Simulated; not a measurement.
# The crystal structure of Zr₅Ga₃

Zr₅Ga₃ (space group P6₃/mcm, No. 193); a = 8.094 Å and c = 5.765 Å. Cell and atoms were relaxed with r²SCAN.

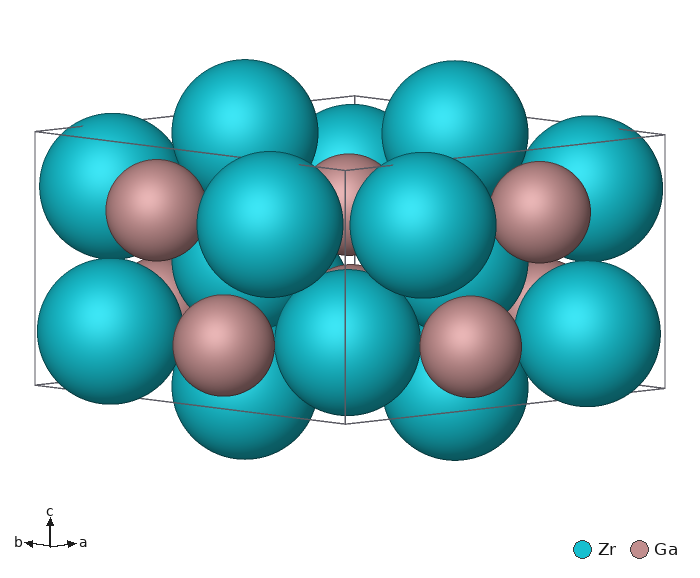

Balls are drawn so that nearest neighbours touch.

Of the 10 Zr atoms in the cell, 4 have two Zr neighbours, 2.88 Å away, in a straight line. The other 6 have ten Zr and five Ga neighbours, 2.77–3.49 Å away. Around each Ga lie nine Zr, 2.77–3.12 Å away.

With 2 formula units in a cell of 327.0 Å³ the density is 6.76 g/cm³. The structure is taken as given: this run doesn't tell whether it is the form that the compound takes at room conditions.

Measured cost: 7.8 min on 4 threads of Arm Neoverse V2, shared host (cell relaxation, r2SCAN, spin-polarised, Zr5Ga3, 16 atoms, k-mesh 6×6×7, cutoff 500 eV).
